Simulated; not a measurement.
# Cost against accuracy in the optics of BAs

Aim: to see which settings the spectrum of BAs depends on, and what each costs.

Program: an electronic-structure code. Level of theory: DFT, PBE, plane-wave PAW, default files, scalar-relativistic, independent-particle optical response without local fields. Results are calculated unless marked as measured.

### Step 1. Starting point

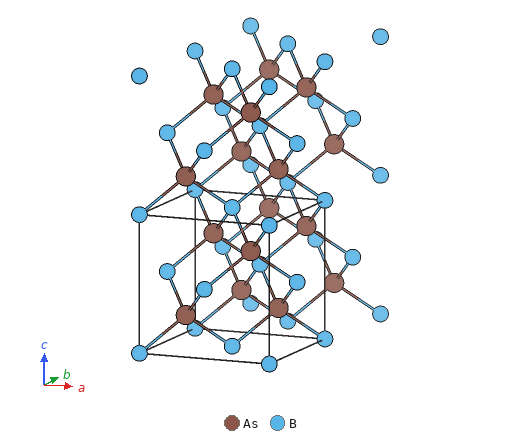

Start, viewed slightly off an axis; arsenic brown, boron blue. 1×2×2 cells are drawn. This picture shows the conventional cell, with its axes. Bonds to atoms that aren't drawn are left out. Some periodic images of atoms are drawn too.

### Step 2. Spectrum

The spectrum is a sum over vertical transitions between filled and empty bands at the fixed density, so many empty bands are needed.

input.yaml reads:

```yaml
crystal:
  lattice:
    - [0.0, 2.3885, 2.3885]
    - [2.3885, 0.0, 2.3885]
    - [2.3885, 2.3885, 0.0]
  atoms:
    - { symbol: As, position: [0.75, 0.75, 0.75] }
    - { symbol: B, position: [0.0, 0.0, 0.0] }
kpoints:
  mp_grid: { grid: [9, 9, 9] }
scf:
  occupations: { method: fixed }
hamiltonian:
  xc: pbe
  pseudopotentials: { kind: paw }
output:
  optics:
    e_range: [0, 14]
    de: 0.05
    sigma: 0.1
    nscf_kmesh: { grid: [8, 8, 8] }
    bands: { spectra_wanted_up_to: 14 }
```

Run with:

```sh
$ dft run input.yaml --threads 4 --pin off --max-ram 8192MiB --backend cpu --events-out ev --progress --plain --runs-dir out
```

Numbers of over 12 decimals in the logs are rounded to 6 here.

Output:

```text
[...]
Crystal: 2 atoms, lattice volume = 27.252 Å³
Basis set: ecut = 420 eV, 531 PW (Γ)
Bands: 13, of which v1, the nominal top of the filled ones, is band 9 counted from 1 (8 counted from 0)
[...]
Space group: F-43m (ITA 216), of the structure as read, at distance tolerance 3.0e-5 Å
k-points: 35 of 729 (time reversal used)
[...]
preconditioner: auto → none  [insulator: Δε(μ)=1.236 eV  Ē_g=12.414 eV  n_scr=8 (ndim 8)  ℏωp=20.1 eV  f_vac=0.001  ε∞_Penn≈3.6]
[...]
SCF 1 converged in 7 iterations: F = -5012.099658 eV  dr2 = 3.73e-12
[...]
SCF converged after 7 iterations
Free energy (F): -5012.099658 eV
[...]
Fermi energy:    11.126074 eV
[...]
(head of the table of spectra)
# eps_inf(xx yy zz) = 10.099630 10.099630 10.099630
# eps_inf_bands = all
# eps_inf_summed_bands(xx yy zz) = 10.050832 10.050832 10.050832
# eps_inf_completed(xx yy zz) = 10.099630 10.099630 10.099630
# k_sum = mesh_cells
# eps2_relative_error = 0.0045
# eps_inf_relative_error = 0.0039
# f_sum_n_eff(xx yy zz) = 8.131676 8.131676 8.131676 of n_electrons = 18.000000
# f_sum_n_eff_momentum_only(xx yy zz) = 8.124530 8.124530 8.124530
# n_bands = 20
# n_bands_set_by = photon_energy
# valid_up_to_ev = 18.660164
# evaluated_top_ev = 62.000000
# all_electron_strengths = true
# band_completion = completed
# lanczos_steps = 5
# wanted_up_to_ev = 14.000000
# change_inside_cells = 0.0001 (estimated)
```

The job ended after 2.2 s (4 threads of Intel Xeon Platinum 8488C (Sapphire Rapids), shared host; peak memory 0.5 GiB).

Numbers from this step:

| Item | Value |
| --- | --- |
| electronic dielectric constant ε∞, mean over x, y and z (by symmetry where fewer were run) | 10.10 |
| absorption onset, first axis (α over 10⁴ cm⁻¹, or the direct gap if that lies higher) | 3.281 eV |
| main peak of Im epsilon, first axis | 5.589 eV |
| photocurrent from vertical transitions in a film 500 nm thick on a perfect mirror (two passes), AM1.5G, no front reflection, all carriers collected | 0.8642 mA/cm² |
| least direct gap on the mesh | 3.281 eV |
| bands summed | 20 |
| spectra valid up to | 18.66 eV |
| program's estimate of the k-sum error in Im epsilon | 0.45 % |
| electrons in the f-sum | 8.132 |

The Im ε, any direction has structure finer than the step of the table below, so its rows give means over 1 eV, whole bins alone (the curve runs from 0 to 14 eV). Peaks (eV: height): 5.6: 48.4.

Table of Im ε, any direction by photon energy; means over each step:

| photon energy (eV) | Im ε, any direction |
| --- | --- |
| 2 | 0 |
| 3 | 0.636 |
| 4 | 8.85 |
| 5 | 19.7 |
| 6 | 24.7 |
| 7 | 11.8 |
| 8 | 6.09 |
| 9 | 3.49 |
| 10 | 2.22 |
| 11 | 1.76 |
| 12 | 1.36 |
| 13 | 1.15 |

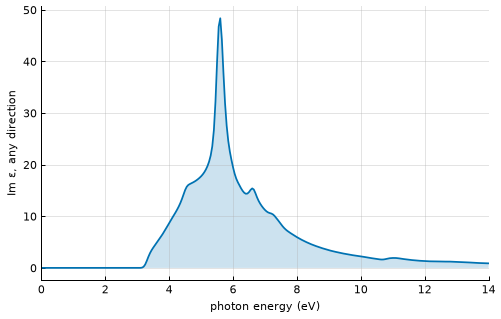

Im ε, any direction against photon energy.

### Step 3. Scissors of 0.4 eV

The gap is opened by hand; the transitions move up and the static response falls.

input.yaml: that of step 2 with these lines changed.

```diff
@@ -20,2 +20,3 @@
     sigma: 0.1
+    scissors: 0.4
     nscf_kmesh: { grid: [8, 8, 8] }
```

Output:

```text
[...]
Crystal: 2 atoms, lattice volume = 27.252 Å³
Basis set: ecut = 420 eV, 531 PW (Γ)
Bands: 13, of which v1, the nominal top of the filled ones, is band 9 counted from 1 (8 counted from 0)
[...]
k-points: 35 of 729 (time reversal used)
[...]
SCF 1 converged in 7 iterations: F = -5012.099658 eV  dr2 = 3.73e-12
[...]
SCF converged after 7 iterations
Free energy (F): -5012.099658 eV
[...]
Fermi energy:    11.126074 eV
[...]
(head of the table of spectra)
# eps_inf(xx yy zz) = 9.497379 9.497379 9.497379
# eps_inf_bands = all
# eps_inf_summed_bands(xx yy zz) = 9.448859 9.448859 9.448859
# eps_inf_completed(xx yy zz) = 9.497379 9.497379 9.497379
# k_sum = mesh_cells
# eps2_relative_error = 0.0045
# eps_inf_relative_error = 0.0039
# f_sum_n_eff(xx yy zz) = 8.131676 8.131676 8.131676 of n_electrons = 18.000000
# f_sum_n_eff_momentum_only(xx yy zz) = 8.124530 8.124530 8.124530
# n_bands = 20
# n_bands_set_by = photon_energy
# valid_up_to_ev = 19.060164
# evaluated_top_ev = 62.400000
# all_electron_strengths = true
# band_completion = completed
# lanczos_steps = 5
# wanted_up_to_ev = 14.000000
# change_inside_cells = 0.0001 (estimated)
```

Run time: 2.2 s. Hardware: 4 threads; peak memory 0.51 GiB.

This step gave:

```
electronic dielectric constant ε∞, mean over x, y and z (by symmetry where fewer were run)                                                          : 9.497
absorption onset, first axis (α over 10⁴ cm⁻¹, or the direct gap if that lies higher)                                                               : 3.681 eV
main peak of Im epsilon, first axis                                                                                                                 : 5.989 eV
photocurrent from vertical transitions in a film 500 nm thick on a perfect mirror (two passes), AM1.5G, no front reflection, all carriers collected : 0.2015 mA/cm²
least direct gap on the mesh                                                                                                                        : 3.681 eV
spectra valid up to                                                                                                                                 : 19.06 eV
```

The Im ε has structure finer than the step of the table below, so its rows give means over 1 eV, whole bins alone (the curve runs from 0 to 14 eV). Peaks (eV: height): base run 5.6: 48.4; scissors of 0.4 eV 6.0: 48.4.

The runs together. Im ε against photon energy; means over each step:

| photon energy (eV) | base run | scissors of 0.4 eV |
| --- | --- | --- |
| 2 | 0 | 0 |
| 3 | 0.636 | 2.3e-4 |
| 4 | 8.85 | 4.65 |
| 5 | 19.7 | 14.9 |
| 6 | 24.7 | 28.2 |
| 7 | 11.8 | 14.0 |
| 8 | 6.09 | 8.05 |
| 9 | 3.49 | 4.29 |
| 10 | 2.22 | 2.65 |
| 11 | 1.76 | 1.83 |
| 12 | 1.36 | 1.55 |
| 13 | 1.15 | 1.23 |

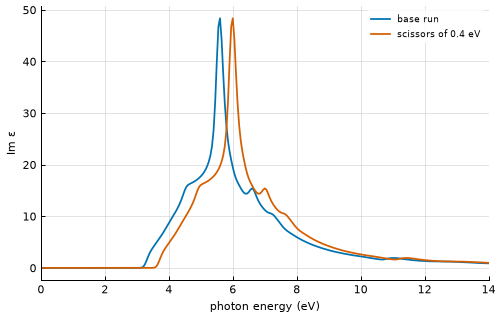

Im ε against photon energy.

ε∞ goes from 10.1 to 9.50, the least direct gap goes from 3.28 to 3.68 eV, the onset goes from 3.28 to 3.68 eV and the main peak goes from 5.59 to 5.99 eV, at about the same cost.

### Step 4. Scissors of 0.8 eV

A scissors shift moves all empty bands up rigidly, as a cheap stand-in for the quasiparticle correction.

input.yaml: that of step 3 with these lines changed.

```diff
@@ -20,3 +20,3 @@
     sigma: 0.1
-    scissors: 0.4
+    scissors: 0.8
     nscf_kmesh: { grid: [8, 8, 8] }
```

Output:

```text
[...]
Crystal: 2 atoms, lattice volume = 27.252 Å³
Basis set: ecut = 420 eV, 531 PW (Γ)
Bands: 13, of which v1, the nominal top of the filled ones, is band 9 counted from 1 (8 counted from 0)
[...]
k-points: 35 of 729 (time reversal used)
[...]
SCF 1 converged in 7 iterations: F = -5012.099658 eV  dr2 = 3.73e-12
[...]
SCF converged after 7 iterations
Free energy (F): -5012.099658 eV
[...]
Fermi energy:    11.126074 eV
[...]
(head of the table of spectra)
# eps_inf(xx yy zz) = 8.974363 8.974363 8.974363
# eps_inf_bands = all
# eps_inf_summed_bands(xx yy zz) = 8.922285 8.922285 8.922285
# eps_inf_completed(xx yy zz) = 8.974363 8.974363 8.974363
# k_sum = mesh_cells
# eps2_relative_error = 0.0045
# eps_inf_relative_error = 0.0038
# f_sum_n_eff(xx yy zz) = 8.036780 8.036780 8.036780 of n_electrons = 18.000000
# f_sum_n_eff_momentum_only(xx yy zz) = 8.076109 8.076109 8.076109
# n_bands = 19
# n_bands_set_by = photon_energy
# valid_up_to_ev = 14.930167
# evaluated_top_ev = 60.800000
# all_electron_strengths = true
# band_completion = completed
# lanczos_steps = 6
# wanted_up_to_ev = 14.000000
# change_inside_cells = 0.0001 (estimated)
```

Elapsed: 2.2 s, on 4 threads; peak memory 0.48 GiB.

Read-outs, printed or worked out from the files:

- electronic dielectric constant ε∞, mean over x, y and z (by symmetry where fewer were run): 8.974
- absorption onset, first axis (α over 10⁴ cm⁻¹, or the direct gap if that lies higher): 4.081 eV
- main peak of Im epsilon, first axis: 6.389 eV
- least direct gap on the mesh: 4.081 eV
- bands summed: 19
- spectra valid up to: 14.93 eV
- electrons in the f-sum: 8.037

The Im ε has structure finer than the step of the table below, so its rows give means over 1 eV, whole bins alone (the curve runs from 0 to 14 eV). Peaks (eV: height): base run 5.6: 48.4; scissors of 0.8 eV 6.4: 48.4.

The runs together. Table of Im ε by photon energy; means over each step:

| photon energy (eV) | base run | scissors of 0.8 eV |
| --- | --- | --- |
| 2 | 0 | 0 |
| 3 | 0.636 | 0 |
| 4 | 8.85 | 1.59 |
| 5 | 19.7 | 11.1 |
| 6 | 24.7 | 25.5 |
| 7 | 11.8 | 18.8 |
| 8 | 6.09 | 10.4 |
| 9 | 3.49 | 5.38 |
| 10 | 2.22 | 3.17 |
| 11 | 1.76 | 2.03 |
| 12 | 1.36 | 1.73 |
| 13 | 1.15 | 1.30 |

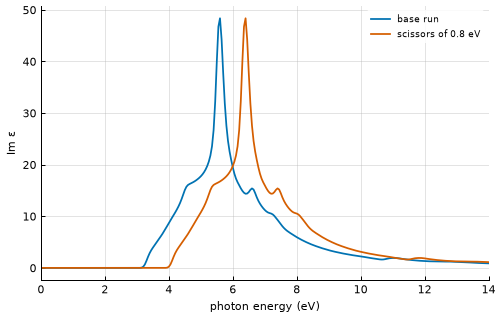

Im ε, plotted against photon energy.

ε∞ goes from 10.1 to 8.97, the least direct gap goes from 3.28 to 4.08 eV, the onset goes from 3.28 to 4.08 eV and the main peak goes from 5.59 to 6.39 eV, at about the same cost.

### Step 5. Scissors of 1.2 eV

input.yaml: that of step 4 with these lines changed.

```diff
@@ -20,3 +20,3 @@
     sigma: 0.1
-    scissors: 0.8
+    scissors: 1.2
     nscf_kmesh: { grid: [8, 8, 8] }
```

Output:

```text
[...]
Crystal: 2 atoms, lattice volume = 27.252 Å³
Basis set: ecut = 420 eV, 531 PW (Γ)
Bands: 13, of which v1, the nominal top of the filled ones, is band 9 counted from 1 (8 counted from 0)
[...]
k-points: 35 of 729 (time reversal used)
[...]
SCF 1 converged in 7 iterations: F = -5012.099658 eV  dr2 = 3.73e-12
[...]
SCF converged after 7 iterations
Free energy (F): -5012.099658 eV
[...]
Fermi energy:    11.126074 eV
[...]
(head of the table of spectra)
# eps_inf(xx yy zz) = 8.515034 8.515034 8.515034
# eps_inf_bands = all
# eps_inf_summed_bands(xx yy zz) = 8.463249 8.463249 8.463249
# eps_inf_completed(xx yy zz) = 8.515034 8.515034 8.515034
# k_sum = mesh_cells
# eps2_relative_error = 0.0045
# eps_inf_relative_error = 0.0041
# f_sum_n_eff(xx yy zz) = 8.036780 8.036780 8.036780 of n_electrons = 18.000000
# f_sum_n_eff_momentum_only(xx yy zz) = 8.076109 8.076109 8.076109
# n_bands = 19
# n_bands_set_by = photon_energy
# valid_up_to_ev = 15.330167
# evaluated_top_ev = 61.200000
# all_electron_strengths = true
# band_completion = completed
# lanczos_steps = 5
# wanted_up_to_ev = 14.000000
# change_inside_cells = 0.0001 (estimated)
```

Elapsed: 2.2 s, on 4 threads; peak memory 0.48 GiB; 7.2 s of CPU time.

Read-outs, printed or worked out from the files:

| Property | Result |
| --- | --- |
| electronic dielectric constant ε∞, mean over x, y and z (by symmetry where fewer were run) | 8.515 |
| absorption onset, first axis (α over 10⁴ cm⁻¹, or the direct gap if that lies higher) | 4.481 eV |
| main peak of Im epsilon, first axis | 6.789 eV |
| least direct gap on the mesh | 4.481 eV |
| spectra valid up to | 15.33 eV |

The Im ε has structure finer than the step of the table below, so its rows give means over 1 eV, whole bins alone (the curve runs from 0 to 14 eV). Peaks (eV: height): base run 5.6: 48.4; scissors of 1.2 eV 6.8: 48.4.

The runs together. The Im ε by photon energy; means over each step:

| photon energy (eV) | base run | scissors of 1.2 eV |
| --- | --- | --- |
| 2 | 0 | 0 |
| 3 | 0.636 | 0 |
| 4 | 8.85 | 0.0816 |
| 5 | 19.7 | 6.73 |
| 6 | 24.7 | 16.8 |
| 7 | 11.8 | 27.4 |
| 8 | 6.09 | 12.9 |
| 9 | 3.49 | 7.01 |
| 10 | 2.22 | 3.86 |
| 11 | 1.76 | 2.43 |
| 12 | 1.36 | 1.79 |
| 13 | 1.15 | 1.44 |

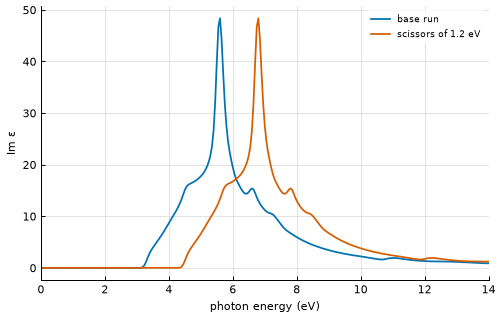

Im ε against photon energy.

ε∞ goes from 10.1 to 8.52, the least direct gap goes from 3.28 to 4.48 eV, the onset goes from 3.28 to 4.48 eV and the main peak goes from 5.59 to 6.79 eV, at about the same cost.

### Step 6. Scissors of 1.6 eV

input.yaml: that of step 5 with these lines changed.

```diff
@@ -20,3 +20,3 @@
     sigma: 0.1
-    scissors: 1.2
+    scissors: 1.6
     nscf_kmesh: { grid: [8, 8, 8] }
```

Output:

```text
[...]
Crystal: 2 atoms, lattice volume = 27.252 Å³
Basis set: ecut = 420 eV, 531 PW (Γ)
Bands: 13, of which v1, the nominal top of the filled ones, is band 9 counted from 1 (8 counted from 0)
[...]
k-points: 35 of 729 (time reversal used)
[...]
SCF 1 converged in 7 iterations: F = -5012.099658 eV  dr2 = 3.73e-12
[...]
SCF converged after 7 iterations
Free energy (F): -5012.099658 eV
[...]
Fermi energy:    11.126074 eV
[...]
(head of the table of spectra)
# eps_inf(xx yy zz) = 8.108162 8.108162 8.108162
# eps_inf_bands = all
# eps_inf_summed_bands(xx yy zz) = 8.056693 8.056693 8.056693
# eps_inf_completed(xx yy zz) = 8.108162 8.108162 8.108162
# k_sum = mesh_cells
# eps2_relative_error = 0.0045
# eps_inf_relative_error = 0.0041
# f_sum_n_eff(xx yy zz) = 8.036780 8.036780 8.036780 of n_electrons = 18.000000
# f_sum_n_eff_momentum_only(xx yy zz) = 8.076109 8.076109 8.076109
# n_bands = 19
# n_bands_set_by = photon_energy
# valid_up_to_ev = 15.730167
# evaluated_top_ev = 61.600000
# all_electron_strengths = true
# band_completion = completed
# lanczos_steps = 5
# wanted_up_to_ev = 14.000000
# change_inside_cells = 0.0001 (estimated)
```

Wall time 2.2 s (4 threads); peak memory 0.5 GiB; 7.1 s of CPU time.

This step gave:

| Property | Result |
| --- | --- |
| electronic dielectric constant ε∞, mean over x, y and z (by symmetry where fewer were run) | 8.108 |
| absorption onset, first axis (α over 10⁴ cm⁻¹, or the direct gap if that lies higher) | 4.881 eV |
| main peak of Im epsilon, first axis | 7.189 eV |
| least direct gap on the mesh | 4.881 eV |
| spectra valid up to | 15.73 eV |

The Im ε has structure finer than the step of the table below, so its rows give means over 1 eV, whole bins alone (the curve runs from 0 to 14 eV). Peaks (eV: height): base run 5.6: 48.4; scissors of 1.6 eV 7.2: 48.4.

The runs together. Table of Im ε by photon energy; means over each step:

| photon energy (eV) | base run | scissors of 1.6 eV |
| --- | --- | --- |
| 2 | 0 | 0 |
| 3 | 0.636 | 0 |
| 4 | 8.85 | 0 |
| 5 | 19.7 | 2.92 |
| 6 | 24.7 | 13.1 |
| 7 | 11.8 | 27.8 |
| 8 | 6.09 | 15.7 |
| 9 | 3.49 | 9.11 |
| 10 | 2.22 | 4.79 |
| 11 | 1.76 | 2.89 |
| 12 | 1.36 | 1.89 |
| 13 | 1.15 | 1.67 |

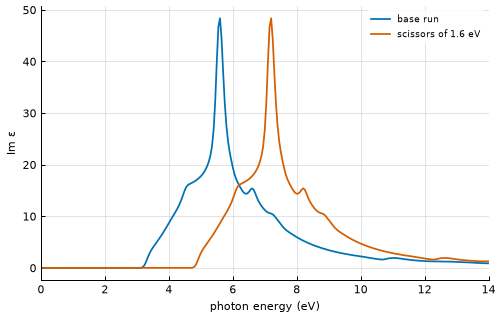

Im ε against photon energy.

ε∞ goes from 10.1 to 8.11, the least direct gap goes from 3.28 to 4.88 eV, the onset goes from 3.28 to 4.88 eV and the main peak goes from 5.59 to 7.19 eV, at about the same cost.

### Step 7. Scissors of 2 eV

input.yaml: that of step 6 with these lines changed.

```diff
@@ -20,3 +20,3 @@
     sigma: 0.1
-    scissors: 1.6
+    scissors: 2.0
     nscf_kmesh: { grid: [8, 8, 8] }
```

Output:

```text
[...]
Crystal: 2 atoms, lattice volume = 27.252 Å³
Basis set: ecut = 420 eV, 531 PW (Γ)
Bands: 13, of which v1, the nominal top of the filled ones, is band 9 counted from 1 (8 counted from 0)
[...]
k-points: 35 of 729 (time reversal used)
[...]
SCF 1 converged in 7 iterations: F = -5012.099658 eV  dr2 = 3.73e-12
[...]
SCF converged after 7 iterations
Free energy (F): -5012.099658 eV
[...]
Fermi energy:    11.126074 eV
[...]
(head of the table of spectra)
# eps_inf(xx yy zz) = 7.744919 7.744919 7.744919
# eps_inf_bands = all
# eps_inf_summed_bands(xx yy zz) = 7.688033 7.688033 7.688033
# eps_inf_completed(xx yy zz) = 7.744919 7.744919 7.744919
# k_sum = mesh_cells
# eps2_relative_error = 0.0045
# eps_inf_relative_error = 0.0040
# f_sum_n_eff(xx yy zz) = 7.923986 7.923986 7.923986 of n_electrons = 18.000000
# f_sum_n_eff_momentum_only(xx yy zz) = 8.011718 8.011718 8.011718
# n_bands = 18
# n_bands_set_by = photon_energy
# valid_up_to_ev = 16.130167
# evaluated_top_ev = 61.150000
# all_electron_strengths = true
# band_completion = completed
# lanczos_steps = 6
# wanted_up_to_ev = 14.000000
# change_inside_cells = 0.0002 (estimated)
```

It took 2.2 s on 4 threads; peak memory 0.5 GiB.

Numbers from this step:

* electronic dielectric constant ε∞, mean over x, y and z (by symmetry where fewer were run): 7.745
* absorption onset, first axis (α over 10⁴ cm⁻¹, or the direct gap if that lies higher): 5.281 eV
* main peak of Im epsilon, first axis: 7.589 eV
* least direct gap on the mesh: 5.281 eV
* bands summed: 18
* spectra valid up to: 16.13 eV
* electrons in the f-sum: 7.924

The Im ε has structure finer than the step of the table below, so its rows give means over 1 eV, whole bins alone (the curve runs from 0 to 14 eV). Peaks (eV: height): base run 5.6: 48.4; scissors of 2 eV 7.6: 48.4.

The runs together. Table of Im ε by photon energy; means over each step:

| photon energy (eV) | base run | scissors of 2 eV |
| --- | --- | --- |
| 2 | 0 | 0 |
| 3 | 0.636 | 0 |
| 4 | 8.85 | 0 |
| 5 | 19.7 | 0.635 |
| 6 | 24.7 | 8.85 |
| 7 | 11.8 | 19.7 |
| 8 | 6.09 | 24.7 |
| 9 | 3.49 | 11.8 |
| 10 | 2.22 | 6.09 |
| 11 | 1.76 | 3.49 |
| 12 | 1.36 | 2.22 |
| 13 | 1.15 | 1.76 |

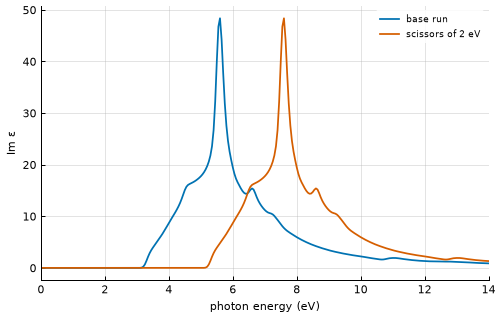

Im ε against photon energy.

ε∞ goes from 10.1 to 7.74, the least direct gap goes from 3.28 to 5.28 eV, the onset goes from 3.28 to 5.28 eV and the main peak goes from 5.59 to 7.59 eV, at about the same cost.

### Step 8. The ladder

Times are for 4 threads of Intel Xeon Platinum 8488C (Sapphire Rapids), shared host. The series side by side:

| no. | run | electronic dielectric constant ε∞, mean over x, y and z (by symmetry where fewer were run) | absorption onset, first axis (α over 10⁴ cm⁻¹, or the direct gap if that lies higher) (eV) | main peak of Im epsilon, first axis (eV) | time | memory (GiB) |
| --- | --- | --- | --- | --- | --- | --- |
| 1 | spectrum | 10.10 | 3.281 | 5.589 | 2.2 s | 0.50 |
| 2 | scissors of 0.4 eV | 9.497 | 3.681 | 5.989 | 2.2 s | 0.51 |
| 3 | scissors of 0.8 eV | 8.974 | 4.081 | 6.389 | 2.2 s | 0.48 |
| 4 | scissors of 1.2 eV | 8.515 | 4.481 | 6.789 | 2.2 s | 0.48 |
| 5 | scissors of 1.6 eV | 8.108 | 4.881 | 7.189 | 2.2 s | 0.50 |
| 6 | scissors of 2 eV | 7.745 | 5.281 | 7.589 | 2.2 s | 0.50 |

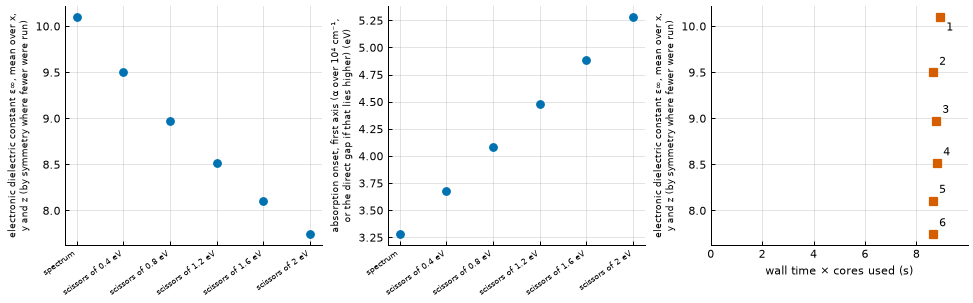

The series as plots; the last panel sets the first result against cost, with the runs numbered as in the table.

### Step 9. What came out

| Item | Value |
| --- | --- |
| electronic dielectric constant ε∞, mean over x, y and z (by symmetry where fewer were run) (independent particles) | 10.1 |
| absorption onset, first axis (α over 10⁴ cm⁻¹, or the direct gap if that lies higher) | 3.28 eV |
| main peak of Im epsilon, first axis | 5.59 eV |
| photocurrent from vertical transitions in a film 500 nm thick on a perfect mirror (two passes), AM1.5G, no front reflection, all carriers collected | 0.864 mA/cm² |

In words: ε∞ moves most in “scissors of 2 eV” (-23 %), “scissors of 1.6 eV” (-20 %) and “scissors of 1.2 eV” (-16 %). Lines 0.1 eV wide carry a tail of absorption under the direct gap, past the threshold already at 3.20 eV. Across the runs of step 8 the electronic dielectric constant ε∞, mean over x, y and z (by symmetry where fewer were run) runs from 7.74 (scissors of 2 eV) to 10.1 (spectrum). Excitons and phonon-assisted transitions are missing, and so are local fields; PBE gaps are as a rule too small, which pulls the onset down and ε∞ up. In the base run ε includes the program's bounded estimate of what the bands above those summed add.

[Logs are printed without paths, hosts, clocks, repeated set-up lines and the standing remarks that a program may print on its own settings, such as how far it seeks lower states.]

[Hosts, paths, dates, database ids (printed as entryN), source tags and the programs' standing remarks are cut or masked in the printed files.]
